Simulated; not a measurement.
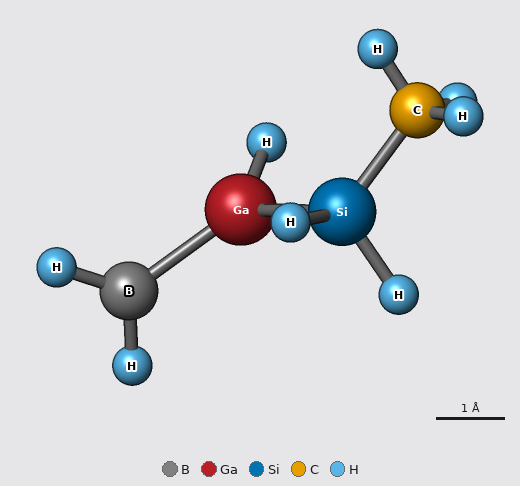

Figure 1. The structure as given in the input (ball-and-stick view, seen at a tilt). Sticks mark near contacts. Bond lengths as drawn: B–Ga 2.06 Å, B–H 1.20 Å, C–H 1.09 Å, C–Si 1.88 Å, Ga–H 1.58 Å, Ga–Si 2.42 Å and H–Si 1.49 to 1.50 Å.

# Run report: CH8BGaSi, molecular dynamics (part 1 of 3)

- system: CH8BGaSi, SMILES [BH2][GaH][SiH2]C
- method: RKS revPBE/6-31G*

The geometry comes from this level: PBE0-D4/def2-TZVP.

### The program's output
```
Functional definition: revPBE
  name "revPBE"
  cite "Zhang & Yang, Phys. Rev. Lett. 80, 890 (1998) doi:10.1103/PhysRevLett.80.890"
  cite "Perdew, Burke & Ernzerhof, Phys. Rev. Lett. 77, 3865 (1996) doi:10.1103/PhysRevLett.77.3865"
  parameter kappa = 1.245
  parameter beta = 0.06672455060314922
  exchange = pbe_x(kappa = kappa, mu = beta*pi^2/3)
  correlation = pbe_c(beta = beta)
1266 factors; their error is unknown
mean field evaluation 1: about -62077.5058 eV, gradient 5.5e1 eV
mean field evaluation 2: about -62068.1690 eV, gradient 8.2e1 eV
mean field evaluation 4: about -62084.2468 eV, gradient 4.2e0 eV
mean field evaluation 8: about -62084.3049 eV, gradient 9.0e-2 eV
mean field evaluation 16: about -62084.2297 eV, gradient 9.7e-5 eV
mean field -62084.22970115 eV, -2281.5533593149 hartree, gradient 2.4e-5 eV, S^2 0.000000; 0 other end points of the search recorded, 0 dependent functions left out
the calculation of the forces begins
reference -62084.22976180 eV, -2281.5533615439 hartree; 32, 32 occupied and 68, 68 virtual orbitals, 1266 factors
md step     0: t =     0.00 fs  T =   641.7 K  F+E_penalty+E_count = -62084.22970115 eV  E_kin = 0.995302 eV  (27 SCF iters)
these checks for a lower state are left out or cut short: starts, cluster_reference, orbital_swaps, neighbouring_geometries, increment
1266 factors; their error is unknown
mean field -62084.13235233 eV, -2281.5497818119 hartree, gradient 1.7e-5 eV, S^2 0.000000; 0 other end points of the search recorded, 0 dependent functions left out
the calculation of the forces begins
reference -62084.13241303 eV, -2281.5497840423 hartree; 32, 32 occupied and 68, 68 virtual orbitals, 1266 factors
md step     1: t =     1.00 fs  T =   575.6 K  F+E_penalty+E_count = -62084.13235233 eV  E_kin = 0.892767 eV  (27 SCF iters)
[... from here on the SCF iterations and repeated set-up lines of each step are left out, up to the last step ...]
md step     2: t =     2.00 fs  T =   484.7 K  F+E_penalty+E_count = -62083.94620007 eV  E_kin = 0.751778 eV  (28 SCF iters)
md step     3: t =     3.00 fs  T =   445.5 K  F+E_penalty+E_count = -62083.84460492 eV  E_kin = 0.691047 eV  (29 SCF iters)
md step     4: t =     4.00 fs  T =   467.9 K  F+E_penalty+E_count = -62083.82073856 eV  E_kin = 0.725782 eV  (29 SCF iters)
md step     5: t =     5.00 fs  T =   418.2 K  F+E_penalty+E_count = -62083.77264343 eV  E_kin = 0.648736 eV  (29 SCF iters)
md step     6: t =     6.00 fs  T =   431.9 K  F+E_penalty+E_count = -62083.72219683 eV  E_kin = 0.669918 eV  (29 SCF iters)
md step     7: t =     7.00 fs  T =   418.5 K  F+E_penalty+E_count = -62083.70055221 eV  E_kin = 0.649178 eV  (30 SCF iters)
md step     8: t =     8.00 fs  T =   448.9 K  F+E_penalty+E_count = -62083.72672351 eV  E_kin = 0.696334 eV  (29 SCF iters)
md step     9: t =     9.00 fs  T =   485.6 K  F+E_penalty+E_count = -62083.76680387 eV  E_kin = 0.753231 eV  (28 SCF iters)
md step    10: t =    10.00 fs  T =   566.9 K  F+E_penalty+E_count = -62083.80958795 eV  E_kin = 0.879371 eV  (27 SCF iters)
md step    11: t =    11.00 fs  T =   614.6 K  F+E_penalty+E_count = -62083.82866668 eV  E_kin = 0.953384 eV  (27 SCF iters)
md step    12: t =    12.00 fs  T =   609.6 K  F+E_penalty+E_count = -62083.78428744 eV  E_kin = 0.945489 eV  (28 SCF iters)
md step    13: t =    13.00 fs  T =   578.6 K  F+E_penalty+E_count = -62083.72504355 eV  E_kin = 0.897450 eV  (27 SCF iters)
md step    14: t =    14.00 fs  T =   549.6 K  F+E_penalty+E_count = -62083.76416825 eV  E_kin = 0.852538 eV  (28 SCF iters)
md step    15: t =    15.00 fs  T =   610.2 K  F+E_penalty+E_count = -62083.86126986 eV  E_kin = 0.946533 eV  (29 SCF iters)
md step    16: t =    16.00 fs  T =   588.8 K  F+E_penalty+E_count = -62083.83957663 eV  E_kin = 0.913225 eV  (27 SCF iters)
md step    17: t =    17.00 fs  T =   504.1 K  F+E_penalty+E_count = -62083.69715797 eV  E_kin = 0.781901 eV  (28 SCF iters)
md step    18: t =    18.00 fs  T =   425.2 K  F+E_penalty+E_count = -62083.53840089 eV  E_kin = 0.659463 eV  (28 SCF iters)
md step    19: t =    19.00 fs  T =   351.1 K  F+E_penalty+E_count = -62083.45903038 eV  E_kin = 0.544650 eV  (28 SCF iters)
md step    20: t =    20.00 fs  T =   366.1 K  F+E_penalty+E_count = -62083.46056904 eV  E_kin = 0.567879 eV  (28 SCF iters)
md step    21: t =    21.00 fs  T =   385.7 K  F+E_penalty+E_count = -62083.50361607 eV  E_kin = 0.598265 eV  (28 SCF iters)
md step    22: t =    22.00 fs  T =   410.7 K  F+E_penalty+E_count = -62083.55713169 eV  E_kin = 0.637068 eV  (28 SCF iters)
md step    23: t =    23.00 fs  T =   459.2 K  F+E_penalty+E_count = -62083.61542518 eV  E_kin = 0.712243 eV  (28 SCF iters)
md step    24: t =    24.00 fs  T =   504.5 K  F+E_penalty+E_count = -62083.69339664 eV  E_kin = 0.782537 eV  (27 SCF iters)
md step    25: t =    25.00 fs  T =   564.7 K  F+E_penalty+E_count = -62083.80089287 eV  E_kin = 0.875881 eV  (26 SCF iters)
md step    26: t =    26.00 fs  T =   638.7 K  F+E_penalty+E_count = -62083.87693449 eV  E_kin = 0.990729 eV  (29 SCF iters)
md step    27: t =    27.00 fs  T =   636.0 K  F+E_penalty+E_count = -62083.80069417 eV  E_kin = 0.986473 eV  (28 SCF iters)
md step    28: t =    28.00 fs  T =   528.6 K  F+E_penalty+E_count = -62083.57213151 eV  E_kin = 0.819997 eV  (29 SCF iters)
md step    29: t =    29.00 fs  T =   386.4 K  F+E_penalty+E_count = -62083.38452207 eV  E_kin = 0.599276 eV  (30 SCF iters)
md step    30: t =    30.00 fs  T =   363.8 K  F+E_penalty+E_count = -62083.38659350 eV  E_kin = 0.564250 eV  (30 SCF iters)
md step    31: t =    31.00 fs  T =   516.5 K  F+E_penalty+E_count = -62083.53964705 eV  E_kin = 0.801159 eV  (29 SCF iters)
md step    32: t =    32.00 fs  T =   647.5 K  F+E_penalty+E_count = -62083.72305053 eV  E_kin = 1.004411 eV  (29 SCF iters)
md step    33: t =    33.00 fs  T =   706.4 K  F+E_penalty+E_count = -62083.79359802 eV  E_kin = 1.095712 eV  (27 SCF iters)
md step    34: t =    34.00 fs  T =   609.4 K  F+E_penalty+E_count = -62083.62560772 eV  E_kin = 0.945236 eV  (28 SCF iters)
md step    35: t =    35.00 fs  T =   448.8 K  F+E_penalty+E_count = -62083.30994343 eV  E_kin = 0.696194 eV  (29 SCF iters)
md step    36: t =    36.00 fs  T =   403.0 K  F+E_penalty+E_count = -62083.19312636 eV  E_kin = 0.625068 eV  (29 SCF iters)
md step    37: t =    37.00 fs  T =   525.5 K  F+E_penalty+E_count = -62083.35915618 eV  E_kin = 0.815113 eV  (29 SCF iters)
md step    38: t =    38.00 fs  T =   637.6 K  F+E_penalty+E_count = -62083.50998374 eV  E_kin = 0.988966 eV  (29 SCF iters)
md step    39: t =    39.00 fs  T =   664.9 K  F+E_penalty+E_count = -62083.53319092 eV  E_kin = 1.031263 eV  (29 SCF iters)
md step    40: t =    40.00 fs  T =   613.6 K  F+E_penalty+E_count = -62083.48876537 eV  E_kin = 0.951789 eV  (29 SCF iters)
md step    41: t =    41.00 fs  T =   602.7 K  F+E_penalty+E_count = -62083.43157823 eV  E_kin = 0.934809 eV  (29 SCF iters)
md step    42: t =    42.00 fs  T =   562.8 K  F+E_penalty+E_count = -62083.38597318 eV  E_kin = 0.872994 eV  (29 SCF iters)
md step    43: t =    43.00 fs  T =   512.5 K  F+E_penalty+E_count = -62083.35634709 eV  E_kin = 0.795001 eV  (29 SCF iters)
md step    44: t =    44.00 fs  T =   475.4 K  F+E_penalty+E_count = -62083.35284112 eV  E_kin = 0.737387 eV  (29 SCF iters)
md step    45: t =    45.00 fs  T =   488.3 K  F+E_penalty+E_count = -62083.37404885 eV  E_kin = 0.757424 eV  (29 SCF iters)
md step    46: t =    46.00 fs  T =   500.4 K  F+E_penalty+E_count = -62083.34272158 eV  E_kin = 0.776121 eV  (27 SCF iters)
md step    47: t =    47.00 fs  T =   394.8 K  F+E_penalty+E_count = -62083.25551546 eV  E_kin = 0.612370 eV  (29 SCF iters)
md step    48: t =    48.00 fs  T =   423.2 K  F+E_penalty+E_count = -62083.26672360 eV  E_kin = 0.656395 eV  (29 SCF iters)
md step    49: t =    49.00 fs  T =   480.2 K  F+E_penalty+E_count = -62083.35500484 eV  E_kin = 0.744873 eV  (28 SCF iters)
these checks for a lower state are left out or cut short: starts, cluster_reference, orbital_swaps, neighbouring_geometries, increment
1266 factors; their error is unknown
mean field -62083.41829659 eV, -2281.5235407474 hartree, gradient 1.7e-5 eV, S^2 0.000000; 0 other end points of the search recorded, 0 dependent functions left out
the calculation of the forces begins
reference -62083.41835716 eV, -2281.5235429732 hartree; 32, 32 occupied and 68, 68 virtual orbitals, 1266 factors
1266 factors; their error is unknown
mean field evaluation 416: about -62083.4839 eV, gradient 1.5e0 eV
mean field -62083.41829659 eV, -2281.5235407474 hartree, gradient 1.7e-5 eV, S^2 0.000000; 1 other end points of the search recorded, 0 dependent functions left out
the calculation of the forces begins
reference -62083.41835716 eV, -2281.5235429732 hartree; 32, 32 occupied and 68, 68 virtual orbitals, 1266 factors
md step    50: t =    50.00 fs  T =   505.0 K  F+E_penalty+E_count = -62083.41829659 eV  E_kin = 0.783276 eV  (28 SCF iters)
```

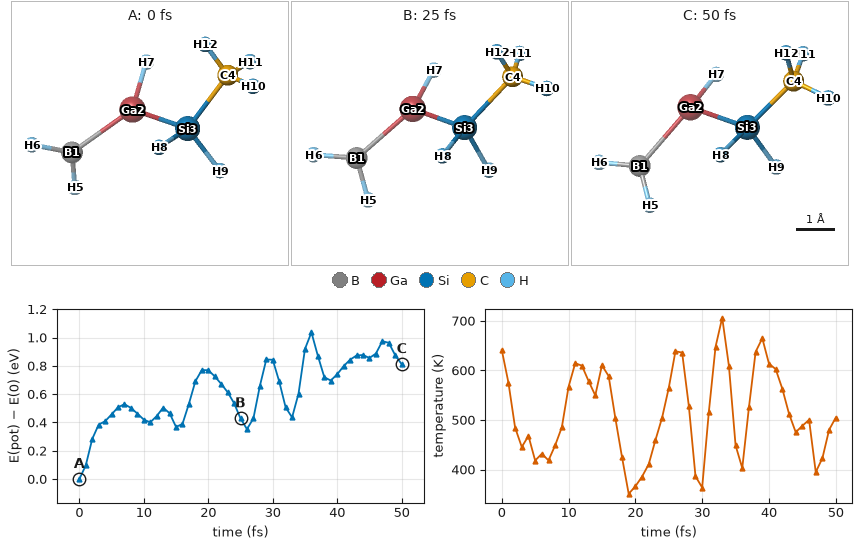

Figure 2. Frames of the molecular dynamics (ball-and-stick, seen at a tilt) above the curves, on which the letters mark them. The trajectory kept here has 51 frames over 50 fs. The temperature starts at 642 K, ranges from 351 to 706 K and averages 532 K over the second half. The potential energy ends 0.811 eV above its first value. After an unweighted best fit of the last frame on the first, the root-mean-square displacement is 0.53 Å, and H5 has moved furthest (1.08 Å).

```
Total energy: -62083.41835716 eV, -2281.5235429732 hartree
Atom 0 at    -1.078219     2.912420     0.091711 Å, force     1.515526    -0.683447     0.499229 eV/Å
Atom 1 at     0.481736     1.490141     0.139877 Å, force    -1.842773    -0.678212    -0.357555 eV/Å
Atom 2 at    -0.513955    -0.858950    -0.165054 Å, force    -1.422098     1.286319     1.279629 eV/Å
Atom 3 at     0.616051    -2.302340    -0.088928 Å, force     2.116379    -2.558105     0.850950 eV/Å
Atom 4 at    -2.047163     2.688594    -0.475140 Å, force    -1.282937    -0.469090    -1.170620 eV/Å
Atom 5 at    -1.129278     3.889533     0.701870 Å, force     0.056516     1.192621     0.936587 eV/Å
Atom 6 at     1.900423     1.560239    -0.380889 Å, force     1.184009     0.151707    -0.216021 eV/Å
Atom 7 at    -1.932456    -1.094929     0.573266 Å, force     1.258154     0.111150    -0.633959 eV/Å
Atom 8 at    -0.843471    -0.697872    -1.612672 Å, force    -0.162830     0.145682    -0.362586 eV/Å
Atom 9 at     0.285723    -3.160274    -0.735729 Å, force     0.294895     0.696084    -0.199921 eV/Å
Atom 10 at     1.702018    -2.031820    -0.295242 Å, force    -1.019792    -0.071913    -0.519984 eV/Å
Atom 11 at     0.795925    -2.879263     0.870567 Å, force    -0.695050     0.877203    -0.105750 eV/Å
Dipole moment:     0.175720    -0.037798     0.114120 e Å
```

### Trajectory as extended XYZ (Å, eV, eV/Å), 51 frames, from step=0 to step=50
```
12
Properties=species:S:1:pos:R:3:forces:R:3 step=0 time_fs=0.0 energy=-62084.22970 temperature=641.7
B    -0.8339    2.9596    0.5275    0.1410  -0.1110  -0.0326
Ga    0.3829    1.3521    0.1071   -0.1677   0.1678   0.0385
Si   -0.4724   -0.8778   -0.3082   -0.0743   0.2227   0.0105
C     0.8185   -2.2378   -0.1632    0.0650  -0.0868   0.0051
H    -1.3149    3.6398   -0.3347   -0.1139   0.1469  -0.1916
H    -1.1365    3.2493    1.6509   -0.0759   0.0607   0.2491
H     1.9520    1.5200    0.0099    0.2489  -0.0001  -0.0219
H    -1.6172   -1.1791    0.6021   -0.2253  -0.0439   0.1551
H    -1.0377   -0.8775   -1.6932   -0.1205   0.0113  -0.2470
H     0.3870   -3.2126   -0.4018   -0.1308  -0.3674  -0.0808
H     1.6498   -2.0528   -0.8468    0.2990   0.0401  -0.2329
H     1.2225   -2.2833    0.8505    0.1544  -0.0402   0.3483
12
Properties=species:S:1:pos:R:3:forces:R:3 step=1 time_fs=1.0 energy=-62084.13235 temperature=575.6
B    -0.8399    2.9563    0.5206   -0.2352   0.4618  -0.2189
Ga    0.3830    1.3506    0.1071   -0.1222   0.1997   0.0486
Si   -0.4693   -0.8745   -0.3062   -0.4874   0.1058   0.6658
C     0.8270   -2.2453   -0.1559   -0.8639   0.8319  -1.1317
H    -1.3414    3.6399   -0.3836    0.2083  -0.3237   0.4689
H    -1.1332    3.2720    1.6623    0.0058  -0.0422  -0.2250
H     1.9548    1.5153   -0.0085    0.2017   0.0138  -0.0163
H    -1.6733   -1.1574    0.6113    0.3754   0.0369  -0.2717
H    -1.0216   -0.8435   -1.6803   -0.2043  -0.0260  -0.4984
H     0.3612   -3.1795   -0.4063   -0.2107  -1.0022  -0.2616
H     1.6435   -2.0194   -0.8302    0.5488  -0.0606  -0.4108
H     1.1819   -2.2708    0.8309    0.7836  -0.1951   1.8512
12
Properties=species:S:1:pos:R:3:forces:R:3 step=2 time_fs=2.0 energy=-62083.94620 temperature=484.7
B    -0.8458    2.9535    0.5136   -0.4974   0.8607  -0.3345
Ga    0.3834    1.3491    0.1072   -0.0869   0.2389   0.0593
Si   -0.4668   -0.8707   -0.3041   -0.8213   0.0446   1.0534
C     0.8346   -2.2518   -0.1479   -1.4505   1.3546  -2.1634
H    -1.3657    3.6370   -0.4285    0.4419  -0.6357   0.9532
H    -1.1330    3.2932    1.6696    0.0629  -0.1362  -0.5947
H     1.9570    1.5086   -0.0280    0.1636   0.0273  -0.0104
H    -1.7235   -1.1383    0.6169    0.8196   0.0726  -0.5671
H    -1.0059   -0.8086   -1.6762   -0.2347  -0.0591  -0.6086
H     0.3341   -3.1549   -0.4164   -0.1578  -1.2713  -0.3322
H     1.6427   -1.9865   -0.8165    0.5935  -0.1888  -0.3966
H     1.1455   -2.2580    0.8274    1.1670  -0.3075   2.9415
12
Properties=species:S:1:pos:R:3:forces:R:3 step=3 time_fs=3.0 energy=-62083.84460 temperature=445.5
B    -0.8518    2.9518    0.5053   -0.6284   1.0591  -0.4197
Ga    0.3838    1.3477    0.1072   -0.0690   0.2929   0.0693
Si   -0.4647   -0.8662   -0.3017   -1.0852   0.0151   1.1923
C     0.8410   -2.2571   -0.1420   -1.5251   1.4794  -2.0524
H    -1.3886    3.6257   -0.4653    0.5792  -0.7869   1.2360
H    -1.1310    3.3142    1.6675    0.0831  -0.1964  -0.7926
H     1.9572    1.5054   -0.0503    0.1421   0.0366  -0.0052
H    -1.7663   -1.1218    0.6166    1.1301   0.0793  -0.7459
H    -0.9958   -0.7711   -1.6777   -0.2065  -0.0935  -0.5818
H     0.3069   -3.1406   -0.4313    0.0705  -1.1557  -0.2658
H     1.6495   -1.9599   -0.8068    0.4594  -0.3434  -0.2148
H     1.1169   -2.2477    0.8514    1.0498  -0.3864   2.5806
12
Properties=species:S:1:pos:R:3:forces:R:3 step=4 time_fs=4.0 energy=-62083.82074 temperature=467.9
B    -0.8584    2.9516    0.4953   -0.6271   1.0824  -0.4745
Ga    0.3838    1.3461    0.1066   -0.0572   0.3629   0.0779
Si   -0.4633   -0.8611   -0.2990   -1.3214  -0.0016   1.0868
C     0.8466   -2.2618   -0.1391   -1.2828   1.4586  -0.8465
H    -1.4074    3.6062   -0.4918    0.6244  -0.8057   1.3399
H    -1.1248    3.3348    1.6565    0.0677  -0.2207  -0.8440
H     1.9568    1.5018   -0.0728    0.1208   0.0432   0.0000
H    -1.8018   -1.1071    0.6136    1.3512   0.0706  -0.8533
H    -0.9941   -0.7341   -1.6874   -0.1048  -0.1401  -0.3682
H     0.2797   -3.1334   -0.4476    0.4048  -0.8540  -0.1307
H     1.6636   -1.9377   -0.8002    0.1895  -0.5350   0.0723
H     1.0958   -2.2435    0.9010    0.6351  -0.4606   0.9404
12
Properties=species:S:1:pos:R:3:forces:R:3 step=5 time_fs=5.0 energy=-62083.77264 temperature=418.2
B    -0.8657    2.9524    0.4844   -0.4811   0.9454  -0.4680
Ga    0.3831    1.3446    0.1058   -0.0459   0.4334   0.0833
Si   -0.4631   -0.8557   -0.2956   -1.4692  -0.0232   0.8822
C     0.8509   -2.2666   -0.1377   -1.1434   1.3938   0.3819
H    -1.4179    3.5771   -0.5062    0.5580  -0.6961   1.2546
H    -1.1135    3.3554    1.6379    0.0205  -0.2102  -0.7703
H     1.9560    1.4953   -0.0955    0.0984   0.0500   0.0059
H    -1.8276   -1.0922    0.6070    1.4769   0.0471  -0.8979
H    -0.9940   -0.7037   -1.7006    0.0085  -0.1873  -0.1081
H     0.2569   -3.1297   -0.4675    0.7336  -0.5379   0.0322
H     1.6787   -1.9213   -0.7932   -0.0558  -0.6936   0.3206
H     1.0791   -2.2464    0.9582    0.2995  -0.5213  -0.7164
12
Properties=species:S:1:pos:R:3:forces:R:3 step=6 time_fs=6.0 energy=-62083.72220 temperature=431.9
B    -0.8742    2.9545    0.4727   -0.1741   0.6079  -0.3884
Ga    0.3821    1.3439    0.1051   -0.0480   0.5034   0.0879
Si   -0.4639   -0.8502   -0.2919   -1.4647  -0.0466   0.6253
C     0.8535   -2.2705   -0.1366   -1.1454   1.3025   1.2092
H    -1.4209    3.5392   -0.5076    0.3570  -0.4478   0.9343
H    -1.1016    3.3729    1.6105   -0.0538  -0.1406  -0.5372
H     1.9534    1.4903   -0.1182    0.0897   0.0559   0.0109
H    -1.8356   -1.0761    0.5917    1.4565   0.0034  -0.8523
H    -0.9925   -0.6764   -1.7138    0.1070  -0.2298   0.1232
H     0.2444   -3.1296   -0.4875    0.9707  -0.2875   0.1718
H     1.6921   -1.9108   -0.7839   -0.2227  -0.7949   0.4969
H     1.0623   -2.2574    1.0102    0.1277  -0.5258  -1.8817
12
Properties=species:S:1:pos:R:3:forces:R:3 step=7 time_fs=7.0 energy=-62083.70055 temperature=418.5
B    -0.8823    2.9577    0.4610    0.2476   0.0970  -0.2215
Ga    0.3812    1.3440    0.1047   -0.0534   0.5716   0.0934
Si   -0.4656   -0.8442   -0.2877   -1.2995  -0.0666   0.2704
C     0.8541   -2.2731   -0.1351   -1.2500   1.1533   1.6003
H    -1.4231    3.4968   -0.4986    0.0389  -0.0923   0.3815
H    -1.0921    3.3864    1.5771   -0.1352  -0.0085  -0.1592
H     1.9496    1.4874   -0.1386    0.0952   0.0598   0.0127
H    -1.8252   -1.0589    0.5646    1.2606  -0.0631  -0.6961
H    -0.9899   -0.6487   -1.7271    0.1984  -0.2679   0.3383
H     0.2443   -3.1356   -0.5059    1.1114  -0.0661   0.2802
H     1.7026   -1.9044   -0.7723   -0.3114  -0.8412   0.6094
H     1.0418   -2.2746    1.0470    0.0974  -0.4759  -2.5094
12
Properties=species:S:1:pos:R:3:forces:R:3 step=8 time_fs=8.0 energy=-62083.72672 temperature=448.9
B    -0.8895    2.9596    0.4507    0.7767  -0.5177   0.1347
Ga    0.3804    1.3447    0.1045   -0.0699   0.6228   0.1053
Si   -0.4679   -0.8380   -0.2831   -0.9226  -0.0822  -0.1305
C     0.8526   -2.2747   -0.1330   -1.3918   0.9819   1.6309
H    -1.4258    3.4518   -0.4807   -0.4169   0.3492  -0.4248
H    -1.0868    3.4000    1.5422   -0.2018   0.1488   0.2820
H     1.9434    1.4877   -0.1568    0.1287   0.0640   0.0079
H    -1.8005   -1.0400    0.5280    0.8575  -0.1578  -0.4101
H    -0.9868   -0.6224   -1.7340    0.2620  -0.2920   0.4606
H     0.2585   -3.1457   -0.5232    1.1149   0.0865   0.3436
H     1.7082   -1.9040   -0.7577   -0.2854  -0.8051   0.6259
H     1.0212   -2.2970    1.0582    0.1485  -0.3983  -2.6256
12
Properties=species:S:1:pos:R:3:forces:R:3 step=9 time_fs=9.0 energy=-62083.76680 temperature=485.6
B    -0.8959    2.9598    0.4406    1.3096  -1.0782   0.6212
Ga    0.3797    1.3460    0.1046   -0.0919   0.6525   0.1182
Si   -0.4707   -0.8323   -0.2783   -0.2973  -0.0693  -0.6159
C     0.8482   -2.2760   -0.1308   -1.5155   0.8675   1.5147
H    -1.4329    3.4060   -0.4665   -0.9176   0.7604  -1.2738
H    -1.0845    3.4141    1.5111   -0.2442   0.2921   0.6379
H     1.9356    1.4903   -0.1722    0.1826   0.0680  -0.0024
H    -1.7665   -1.0210    0.4856    0.2006  -0.2852   0.0265
H    -0.9863   -0.6004   -1.7344    0.3115  -0.3005   0.5100
H     0.2850   -3.1542   -0.5386    0.9422   0.0703   0.3191
H     1.7084   -1.9113   -0.7376   -0.1035  -0.6653   0.5137
H     1.0023   -2.3238    1.0477    0.2233  -0.3123  -2.3692
```

Time and hardware: the run behind this (12 atoms in its input) took 34 s of wall time on 4 threads of Intel Xeon Platinum 8581C. The command was `dft run in.yaml --threads 4 --pin off --events-out ev --progress --plain --max-ram 10444MiB`. The host was shared, so the time is rough. The program was a development build.
